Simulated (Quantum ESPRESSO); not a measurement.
Run report: CoO, band-structure run (part 1 of 2)

CoO (4 atoms in the cell), computed with Kohn-Sham DFT of a periodic cell, r2SCAN, SG15 PBE 1.2, spin-polarised (Quantum ESPRESSO 7.5).

The structure derives from a Materials Project entry.

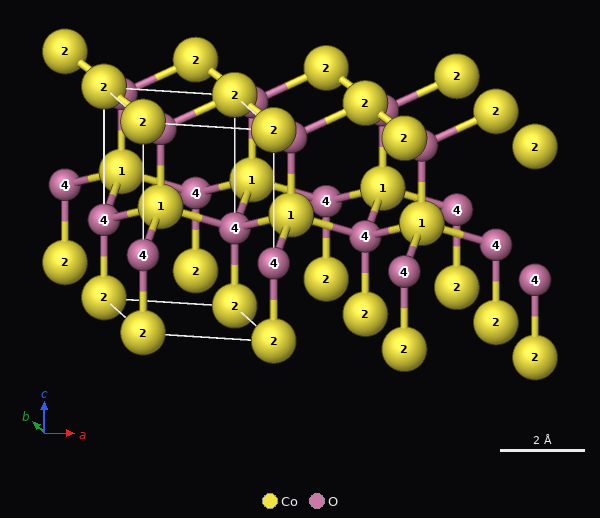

Fig. 1: The structure (ball-and-stick view of the cell of the calculation, repeated 3 × 2 × 1, seen slightly off an axis; atoms are numbered from 1 in the order of the input). An atom can appear more than once, as a periodic image. Near neighbours in the periodic cell (some may lie outside the picture): Co has 4 O at 1.92 to 1.97 Å; O has 4 Co at 1.92 to 1.97 Å.

Summary

```tsv
quantity	value
outcome	converged
space group (tolerance 0.01 Å)	P6₃mc (186)
electrons treated	46
free energy	−8243.9926 eV
gap on the k-point mesh	0.38 eV
gap on the band path	0.38 eV
net moment of the cell	6.00 μB
integrated absolute moment	6.04 μB
largest force (length of the vector)	0.554 eV/Å
hardware	2 threads of Intel Xeon @ 2.50GHz (Skylake/Cascade Lake), 189 GiB of memory available, shared host
wall time	32 min (CPU time 64 min)
peak memory	0.56 GiB
```

Remarks

Further notes kept with the run: potentials made for another functional. Points of doubt noted for this run: potentials made for another functional. Semilocal DFT without U tends to delocalise the d electrons of such compounds and to underestimate the gap.

Input
```
&CONTROL
  calculation = 'scf'
  prefix = 'pwscf'
  outdir = './tmp'
  pseudo_dir = './pseudo'
  tprnfor = .true.
  disk_io = 'low'
/
&SYSTEM
  ibrav = 0
  celldm(1) = 8
  nat = 4
  ntyp = 2
  ecutwfc = 88
  nbnd = 35
  input_dft = 'r2scan'
  occupations = 'smearing'
  smearing = 'fd'
  degauss = 0.00367493
  nspin = 2
  starting_magnetization(1) = 0.1176
  starting_magnetization(2) = 0
  nosym = .true.
/
&ELECTRONS
  conv_thr = 1d-08
  electron_maxstep = 120
  mixing_beta = 0.3
/
ATOMIC_SPECIES
Co    58.9332 Co_ONCV_PBE-1.2.upf
O     15.9990 O_ONCV_PBE-1.2.upf
CELL_PARAMETERS alat
  0.7553343373488   0.0000000000000   0.0000000000000
 -0.3776671686862   0.6541387245008   0.0000000000000
  0.0000000000000   0.0000000000000   1.2351036671339
ATOMIC_POSITIONS crystal
Co     0.3333333333    0.6666666667    0.5033624100
Co     0.0000000000    0.0000000000    0.0034741400
O      0.3333333333    0.6666666667    0.8715556000
O      0.0000000000    0.0000000000    0.3716088500
K_POINTS automatic
6 6 3 0 0 0
```

File bands.in
```
&CONTROL
  calculation = 'bands'
  prefix = 'pwscf'
  outdir = './tmp'
  pseudo_dir = './pseudo'
  disk_io = 'low'
  verbosity = 'high'
/
&SYSTEM
  ibrav = 0
  celldm(1) = 8
  nat = 4
  ntyp = 2
  ecutwfc = 88
  nbnd = 35
  input_dft = 'r2scan'
  occupations = 'smearing'
  smearing = 'fd'
  degauss = 0.00367493
  nspin = 2
  starting_magnetization(1) = 0.1176
  starting_magnetization(2) = 0
  nosym = .true.
/
&ELECTRONS
  conv_thr = 1d-08
  electron_maxstep = 120
  mixing_beta = 0.3
  diago_full_acc = .true.
  startingwfc = 'random'
/
ATOMIC_SPECIES
Co    58.9332 Co_ONCV_PBE-1.2.upf
O     15.9990 O_ONCV_PBE-1.2.upf
CELL_PARAMETERS alat
  0.7553343373488   0.0000000000000   0.0000000000000
 -0.3776671686862   0.6541387245008   0.0000000000000
  0.0000000000000   0.0000000000000   1.2351036671339
ATOMIC_POSITIONS crystal
Co     0.3333333333    0.6666666667    0.5033624100
Co     0.0000000000    0.0000000000    0.0034741400
O      0.3333333333    0.6666666667    0.8715556000
O      0.0000000000    0.0000000000    0.3716088500
K_POINTS crystal
60
 0.0000000000  0.0000000000  0.0000000000 1
 0.0625000000  0.0000000000  0.0000000000 1
 0.1250000000  0.0000000000  0.0000000000 1
 0.1875000000  0.0000000000  0.0000000000 1
 0.2500000000  0.0000000000  0.0000000000 1
 0.3125000000  0.0000000000  0.0000000000 1
 0.3750000000  0.0000000000  0.0000000000 1
 0.4375000000  0.0000000000  0.0000000000 1
 0.5000000000  0.0000000000  0.0000000000 1
 0.4583333333  0.0833333333  0.0000000000 1
 0.4166666667  0.1666666667  0.0000000000 1
 0.3750000000  0.2500000000  0.0000000000 1
 0.3333333333  0.3333333333  0.0000000000 1
 0.2962962963  0.2962962963  0.0000000000 1
 0.2592592593  0.2592592593  0.0000000000 1
 0.2222222222  0.2222222222  0.0000000000 1
 0.1851851852  0.1851851852  0.0000000000 1
 0.1481481481  0.1481481481  0.0000000000 1
 0.1111111111  0.1111111111  0.0000000000 1
 0.0740740741  0.0740740741  0.0000000000 1
 0.0370370370  0.0370370370  0.0000000000 1
 0.0000000000  0.0000000000  0.0000000000 1
 0.0000000000  0.0000000000  0.1250000000 1
 0.0000000000  0.0000000000  0.2500000000 1
 0.0000000000  0.0000000000  0.3750000000 1
 0.0000000000  0.0000000000  0.5000000000 1
 0.0625000000  0.0000000000  0.5000000000 1
 0.1250000000  0.0000000000  0.5000000000 1
 0.1875000000  0.0000000000  0.5000000000 1
 0.2500000000  0.0000000000  0.5000000000 1
 0.3125000000  0.0000000000  0.5000000000 1
 0.3750000000  0.0000000000  0.5000000000 1
 0.4375000000  0.0000000000  0.5000000000 1
 0.5000000000  0.0000000000  0.5000000000 1
 0.4666666667  0.0666666667  0.5000000000 1
 0.4333333333  0.1333333333  0.5000000000 1
 0.4000000000  0.2000000000  0.5000000000 1
 0.3666666667  0.2666666667  0.5000000000 1
 0.3333333333  0.3333333333  0.5000000000 1
 0.3000000000  0.3000000000  0.5000000000 1
 0.2666666667  0.2666666667  0.5000000000 1
 0.2333333333  0.2333333333  0.5000000000 1
 0.2000000000  0.2000000000  0.5000000000 1
 0.1666666667  0.1666666667  0.5000000000 1
 0.1333333333  0.1333333333  0.5000000000 1
 0.1000000000  0.1000000000  0.5000000000 1
 0.0666666667  0.0666666667  0.5000000000 1
 0.0333333333  0.0333333333  0.5000000000 1
 0.0000000000  0.0000000000  0.5000000000 1
 0.5000000000  0.0000000000  0.5000000000 1
 0.5000000000  0.0000000000  0.3750000000 1
 0.5000000000  0.0000000000  0.2500000000 1
 0.5000000000  0.0000000000  0.1250000000 1
 0.5000000000  0.0000000000  0.0000000000 1
 0.3333333333  0.3333333333  0.0000000000 1
 0.3333333333  0.3333333333  0.1000000000 1
 0.3333333333  0.3333333333  0.2000000000 1
 0.3333333333  0.3333333333  0.3000000000 1
 0.3333333333  0.3333333333  0.4000000000 1
 0.3333333333  0.3333333333  0.5000000000 1
```

Run as:
```bash
OMP_NUM_THREADS=1 mpirun -n 2 pw.x -nk 2 -in pw.in > pw.out
OMP_NUM_THREADS=1 mpirun -n 2 pw.x -nk 2 -in bands.in > bands.out
```

Log
```
This program is part of the open-source Quantum ESPRESSO suite
     for quantum simulation of materials; please cite
         "P. Giannozzi et al., J. Phys.:Condens. Matter 21 395502 (2009);
         "P. Giannozzi et al., J. Phys.:Condens. Matter 29 465901 (2017);
         "P. Giannozzi et al., J. Chem. Phys. 152 154105 (2020);
          URL
     in publications or presentations arising from this work. More details at

     IMPORTANT: XC functional enforced from input :
     Exchange-correlation= R2SCAN
                           (   0   0   0   0   0 497 498)
     Any further DFT definition will be discarded
     Please, verify this is what you really want

     K-points division:     npool     =       2
     Subspace diagonalization in iterative solution of the eigenvalue problem:
     a serial algorithm will be used

     G-vector sticks info
     --------------------
     sticks:   dense  smooth     PW     G-vecs:    dense   smooth      PW
     Sum         889     889    271                34823    34823    5979

     Using Slab Decomposition

     bravais-lattice index     =            0
     lattice parameter (alat)  =       8.0000  a.u.
     unit-cell volume          =     312.4514 (a.u.)^3
     number of atoms/cell      =            4
     number of atomic types    =            2
     number of electrons       =        46.00
     number of Kohn-Sham states=           35
     kinetic-energy cutoff     =      88.0000  Ry
     charge density cutoff     =     352.0000  Ry
     scf convergence threshold =      1.0E-08
     mixing beta               =       0.3000
     number of iterations used =            8  plain     mixing
     Exchange-correlation= R2SCAN
                           (   0   0   0   0   0 497 498)

     celldm(1)=   8.000000  celldm(2)=   0.000000  celldm(3)=   0.000000
     celldm(4)=   0.000000  celldm(5)=   0.000000  celldm(6)=   0.000000

     crystal axes: (cart. coord. in units of alat)
               a(1) = (   0.755334   0.000000   0.000000 )
               a(2) = (  -0.377667   0.654139   0.000000 )
               a(3) = (   0.000000   0.000000   1.235104 )

     reciprocal axes: (cart. coord. in units 2 pi/alat)
               b(1) = (  1.323917  0.764364 -0.000000 )
               b(2) = (  0.000000  1.528728  0.000000 )
               b(3) = (  0.000000 -0.000000  0.809649 )

     PseudoPot. # 1 for Co read from file:
     Co_ONCV_PBE-1.2.upf
     Pseudo is Norm-conserving, Zval = 17.0
     Generated using ONCVPSP code by D. R. Hamann
     Using radial grid of  602 points,  6 beta functions with:
                l(1) =   0
                l(2) =   0
                l(3) =   1
                l(4) =   1
                l(5) =   2
                l(6) =   2

     PseudoPot. # 2 for O  read from file:
     O_ONCV_PBE-1.2.upf
     Pseudo is Norm-conserving, Zval =  6.0
     Generated using ONCVPSP code by D. R. Hamann
     Using radial grid of  602 points,  4 beta functions with:
                l(1) =   0
                l(2) =   0
                l(3) =   1
                l(4) =   1

     atomic species   valence    mass     pseudopotential
     Co               17.00    58.93320     Co( 1.00)
     O                 6.00    15.99900     O ( 1.00)

     Starting magnetic structure
     atomic species   magnetization
     Co              0.118
     O               0.000

     No symmetry found

   Cartesian axes

     site n.     atom                  positions (alat units)
         1        Co     tau(   1) = (  -0.0000000   0.4360925   0.6217048  )
         2        Co     tau(   2) = (   0.0000000   0.0000000   0.0042909  )
         3        O      tau(   3) = (  -0.0000000   0.4360925   1.0764615  )
         4        O      tau(   4) = (   0.0000000   0.0000000   0.4589755  )

     number of k points=    56  Fermi-Dirac smearing, width (Ry)=  0.0037
                       cart. coord. in units 2pi/alat
        k(    1) = (   0.0000000   0.0000000   0.0000000), wk =   0.0092593
        k(    2) = (   0.0000000   0.0000000   0.2698829), wk =   0.0185185
        k(    3) = (   0.0000000   0.2547880   0.0000000), wk =   0.0185185
        k(    4) = (   0.0000000   0.2547880   0.2698829), wk =   0.0185185
        k(    5) = (   0.0000000   0.2547880  -0.2698829), wk =   0.0185185
        k(    6) = (   0.0000000   0.5095759   0.0000000), wk =   0.0185185
        k(    7) = (   0.0000000   0.5095759   0.2698829), wk =   0.0185185
        k(    8) = (   0.0000000   0.5095759  -0.2698829), wk =   0.0185185
        k(    9) = (   0.0000000  -0.7643639   0.0000000), wk =   0.0092593
        k(   10) = (   0.0000000  -0.7643639   0.2698829), wk =   0.0185185
        k(   11) = (   0.2206528   0.1273940   0.0000000), wk =   0.0185185
        k(   12) = (   0.2206528   0.1273940   0.2698829), wk =   0.0185185
        k(   13) = (   0.2206528   0.1273940  -0.2698829), wk =   0.0185185
        k(   14) = (   0.2206528   0.3821819   0.0000000), wk =   0.0185185
        k(   15) = (   0.2206528   0.3821819   0.2698829), wk =   0.0185185
        k(   16) = (   0.2206528   0.3821819  -0.2698829), wk =   0.0185185
        k(   17) = (   0.2206528   0.6369699   0.0000000), wk =   0.0185185
        k(   18) = (   0.2206528   0.6369699   0.2698829), wk =   0.0185185
        k(   19) = (   0.2206528   0.6369699  -0.2698829), wk =   0.0185185
        k(   20) = (   0.2206528  -0.6369699   0.0000000), wk =   0.0185185
        k(   21) = (   0.2206528  -0.6369699   0.2698829), wk =   0.0185185
        k(   22) = (   0.2206528  -0.6369699  -0.2698829), wk =   0.0185185
        k(   23) = (   0.2206528  -0.3821819   0.0000000), wk =   0.0185185
        k(   24) = (   0.2206528  -0.3821819   0.2698829), wk =   0.0185185
        k(   25) = (   0.2206528  -0.3821819  -0.2698829), wk =   0.0185185
        k(   26) = (   0.2206528  -0.1273940   0.0000000), wk =   0.0185185
        k(   27) = (   0.2206528  -0.1273940   0.2698829), wk =   0.0185185
        k(   28) = (   0.2206528  -0.1273940  -0.2698829), wk =   0.0185185
        k(   29) = (   0.4413057   0.2547880   0.0000000), wk =   0.0185185
        k(   30) = (   0.4413057   0.2547880   0.2698829), wk =   0.0185185
        k(   31) = (   0.4413057   0.2547880  -0.2698829), wk =   0.0185185
        k(   32) = (   0.4413057   0.5095759   0.0000000), wk =   0.0185185
        k(   33) = (   0.4413057   0.5095759   0.2698829), wk =   0.0185185
        k(   34) = (   0.4413057   0.5095759  -0.2698829), wk =   0.0185185
        k(   35) = (   0.4413057   0.7643639   0.0000000), wk =   0.0185185
        k(   36) = (   0.4413057   0.7643639   0.2698829), wk =   0.0185185
        k(   37) = (   0.4413057   0.7643639  -0.2698829), wk =   0.0185185
        k(   38) = (   0.4413057  -0.5095759   0.0000000), wk =   0.0185185
        k(   39) = (   0.4413057  -0.5095759   0.2698829), wk =   0.0185185
        k(   40) = (   0.4413057  -0.5095759  -0.2698829), wk =   0.0185185
        k(   41) = (   0.4413057  -0.2547880   0.0000000), wk =   0.0185185
        k(   42) = (   0.4413057  -0.2547880   0.2698829), wk =   0.0185185
        k(   43) = (   0.4413057  -0.2547880  -0.2698829), wk =   0.0185185
        k(   44) = (   0.4413057   0.0000000   0.0000000), wk =   0.0185185
        k(   45) = (   0.4413057   0.0000000   0.2698829), wk =   0.0185185
        k(   46) = (   0.4413057   0.0000000  -0.2698829), wk =   0.0185185
        k(   47) = (  -0.6619585  -0.3821819   0.0000000), wk =   0.0092593
        k(   48) = (  -0.6619585  -0.3821819   0.2698829), wk =   0.0185185
        k(   49) = (  -0.6619585  -0.1273940   0.0000000), wk =   0.0185185
        k(   50) = (  -0.6619585  -0.1273940   0.2698829), wk =   0.0185185
        k(   51) = (  -0.6619585  -0.1273940  -0.2698829), wk =   0.0185185
        k(   52) = (  -0.6619585   0.1273940   0.0000000), wk =   0.0185185
        k(   53) = (  -0.6619585   0.1273940   0.2698829), wk =   0.0185185
```
